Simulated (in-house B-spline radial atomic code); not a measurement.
# Zn¹⁴⁺: ionisation energy by several methods

How far do functionals differ on the ionisation energy of Zn¹⁴⁺? Each run solves Zn¹⁴⁺ and then the next ion ([Ne] 3s2 3p3).

The numbers are computed with in-house B-spline radial atomic code version 1 (non-relativistic, several functionals, spin-polarised, exact exchange averaged over the configuration; spherical all-electron atom at the radial basis limit), except any that are marked as measured or tabulated.

## Step 1: The atom as given

```
element       : zinc (Z = 30)
charge        : +14
electrons     : 16
configuration : [Ne] 3s2 3p4
nucleus       : point
```

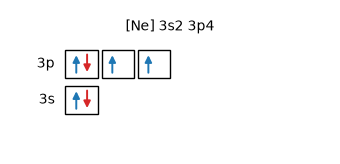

Outer shells as boxes.

Where spins are not typed, each open shell is filled with up spins first.

## Step 2: r2SCAN0, a global hybrid

Input settings:

```ini
Z = 30
electrons = 16.0
configuration = [Ne] 3s2 3p4
hamiltonian = nr
method = r2scan0
spin_polarised = True
exact_exchange = averaged over the configuration
```

Launch:

```bash
python run_scf.py task.json out
```

The settings of every run stand in task.json; they run in order.

The program writes no log. Results of the run, from its result record (rounded, main fields):

```text
status: converged
scf [iteration, energy, orbital gradient]:
  - [1, -1686.269713, 0.0647]
  - [2, -1686.27363258, 0.00159]
  - [3, -1686.27363487, 0.000824]
  - [4, -1686.27363548, 0.000427]
  - [5, -1686.2736357, 2.28e-05]
  - [6, -1686.2736357, 7.25e-07]
  - [7, -1686.2736357, 7.25e-08]
energy [hartree]: {"total": -1686.2736357, "kinetic": 1685.62272469, "nuclear": -3742.02445594, "coulomb": 426.203802127, "exact_exchange": -13.7122126241, "xc": -42.36349396}
orbitals [hartree, bohr; first row names the columns]:
  - ["name", "occ", "eps", "<r>", "<r^2>", "<1/r>", "r_max", "density_at_nucleus", "spin_orbit_zeta"]
  - ["1s up", 1.0, -365.84104, 0.051123, 0.0035028, 29.499, 0.033722, 8311.0, "-"]
  - ["1s down", 1.0, -365.73447, 0.05111, 0.003501, 29.505, 0.033718, 8314.2, "-"]
  - ["2s up", 1.0, -59.917561, 0.22755, 0.060917, 6.5029, 0.19167, 803.1, "-"]
  - ["2s down", 1.0, -59.866005, 0.22737, 0.06077, 6.5025, 0.1918, 802.19, "-"]
  - ["2p up", 3.0, -54.876334, 0.19782, 0.047766, 6.4422, 0.15307, "-", 0.57096]
  - ["2p down", 3.0, -54.763588, 0.19799, 0.047826, 6.4347, 0.15332, "-", 0.56908]
  - ["3s up", 1.0, -19.507018, 0.59681, 0.40446, 2.4032, 0.55173, 161.44, "-"]
  - ["3s down", 1.0, -19.109157, 0.60004, 0.4089, 2.3847, 0.5529, 158.43, "-"]
  - ["3p up", 3.0, -17.767686, 0.58911, 0.3991, 2.3283, 0.53846, "-", 0.10874]
  - ["3p down", 1.0, -17.456421, 0.59162, 0.40285, 2.3206, 0.53919, "-", 0.10825]
sum_r [bohr^k]: {"-1": 124.7341, "1": 5.300382, "2": 2.828994}
density_at_nucleus [bohr^-3]: 18550.32
spin_density_at_nucleus [bohr^-3]: 0.77517
mass_velocity [hartree]: -62.64507
darwin [hartree]: 46.55037
radius_at_0.001 [bohr]: 1.522
radius_enclosing_fraction [bohr]: {"0.5": 0.2401, "0.9": 0.7134, "0.99": 1.057}
slater [hartree]:
  F0(3s up,3s up): 1.5039
  F0(3s up,3s down): 1.4999
  F0(3s up,3p up): 1.5134
  G1(3s up,3p up): 0.99866
  F0(3s up,3p down): 1.5103
  F0(3s down,3s down): 1.496
  F0(3s down,3p up): 1.5092
  F0(3s down,3p down): 1.5062
  G1(3s down,3p down): 0.99429
  F0(3p up,3p up): 1.5258
  F2(3p up,3p up): 0.77743
  F0(3p up,3p down): 1.5227
  F2(3p up,3p down): 0.77522
  F0(3p down,3p down): 1.5195
  F2(3p down,3p down): 0.77304
ionisation_energy [hartree]: 17.9160725
```

Wall time 0.36 s (1 thread, shared host).

The run also solves the next ion with the same method; the record keeps the difference, ionisation_energy. radius_at_0.001 is where the density falls to 0.001 electrons per bohr³. Meta-GGA runs start from a PBE run whose iterations are not counted.

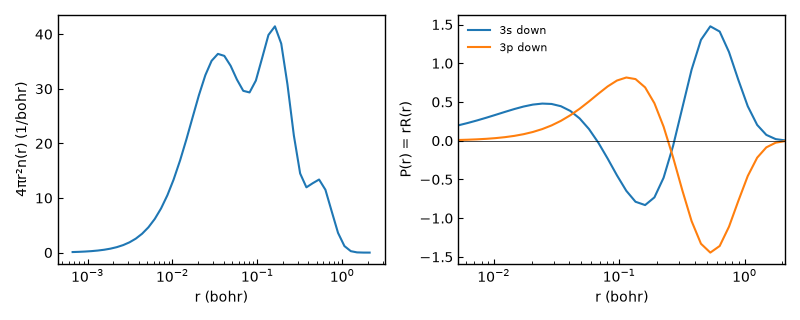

Radial density (left) and the radial functions of 3s down, 3p down (right).

Clear maxima of the radial density (full grid of the record): 0.034, 0.16, 0.53 bohr.

## Step 3: ωB97X, a range-separated hybrid

Settings: those of step 2 with these lines changed.

```diff
@@ -4,3 +4,3 @@
 hamiltonian = nr
-method = r2scan0
+method = wb97x
 spin_polarised = True
```

Main fields:

```text
status: converged
iterations: 9
energy [hartree]: {"total": -1686.48898499, "kinetic": 1685.94042271, "nuclear": -3742.54057286, "coulomb": 426.342715991, "exact_exchange": -10.7781024936, "xc": -45.4534483322}
orbitals [hartree, bohr; first row names the columns]:
  - ["name", "occ", "eps", "<r>"]
  - ["1s up", 1.0, -364.50697, 0.051109]
  - ["1s down", 1.0, -364.43462, 0.0511]
  - ["2s up", 1.0, -59.5243, 0.22793]
  - ["2s down", 1.0, -59.477841, 0.22777]
  - ["2p up", 3.0, -54.589619, 0.19801]
  - ["2p down", 3.0, -54.505175, 0.1981]
  - ["3s up", 1.0, -19.452184, 0.59601]
  - ["3s down", 1.0, -19.147881, 0.59868]
  - ["3p up", 3.0, -17.791336, 0.58732]
  - ["3p down", 1.0, -17.547637, 0.58977]
sum_r [bohr^k]: {"-1": 124.7514, "1": 5.292643, "2": 2.817077}
ionisation_energy [hartree]: 17.9514399
```

Run time: 0.4 s. Hardware: 1 thread, shared host.

## Step 4: HSE06, a range-separated hybrid

Settings: those of step 3 with these lines changed.

```diff
@@ -4,3 +4,3 @@
 hamiltonian = nr
-method = wb97x
+method = hse06
 spin_polarised = True
```

Main fields:

```text
status: converged
iterations: 8
energy [hartree]: {"total": -1686.12158215, "kinetic": 1685.47489101, "nuclear": -3741.91071272, "coulomb": 426.244060818, "exact_exchange": -13.4764733124, "xc": -42.4533479473}
orbitals [hartree, bohr; first row names the columns]:
  - ["name", "occ", "eps", "<r>"]
  - ["1s up", 1.0, -365.03256, 0.051109]
  - ["1s down", 1.0, -364.95194, 0.0511]
  - ["2s up", 1.0, -59.625689, 0.22785]
  - ["2s down", 1.0, -59.567482, 0.2277]
  - ["2p up", 3.0, -54.641416, 0.19797]
  - ["2p down", 3.0, -54.543566, 0.19812]
  - ["3s up", 1.0, -19.392964, 0.59689]
  - ["3s down", 1.0, -19.048449, 0.59918]
  - ["3p up", 3.0, -17.703471, 0.58875]
  - ["3p down", 1.0, -17.450892, 0.59042]
sum_r [bohr^k]: {"-1": 124.7304, "1": 5.298749, "2": 2.827164}
ionisation_energy [hartree]: 17.9475421
```

It took 0.53 s on 1 thread, shared host.

## Step 5: Results

| method | rung | total energy (hartree) | ΔSCF (eV) | −ε highest (eV) | ΔSCF less tabulated (eV) |
| --- | --- | --- | --- | --- | --- |
| r2SCAN0 | global hybrid | -1686.2736 | 487.52 | 475.01 (3p down) | -3.08 |
| ωB97X | range-separated hybrid | -1686.4890 | 488.48 | 477.50 (3p down) | -2.12 |
| HSE06 | range-separated hybrid | -1686.1216 | 488.38 | 474.86 (3p down) | -2.22 |

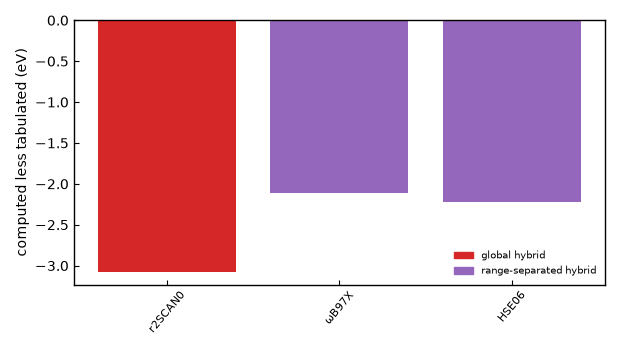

Error of each method against the tabulated value; one colour a rung.

**Reading.** The tabulated ionisation energy is 490.6 ± 0.6 eV (semi-empirical; NIST Atomic Spectra Database). ωB97X comes nearest (-2.12 eV) and r2SCAN0 is farthest (-3.08 eV, 0.63 %). All methods miss on the same side by much the same amount, which points to something that they share. These runs lack relativity altogether, which can outweigh the gaps between the methods, so the nearest may be so by luck. Open shells are averaged (over orientations, and over spins where the run is restricted), while tables refer to the lowest levels.

Cost against accuracy (CPU time on one thread of a shared host; * marks runs that also wrote radial tables):

| method | CPU time | miss (eV) |
| --- | --- | --- |
| r2SCAN0* | 0.36 s | -3.08 |
| ωB97X | 0.4 s | -2.12 |
| HSE06 | 0.53 s | -2.22 |
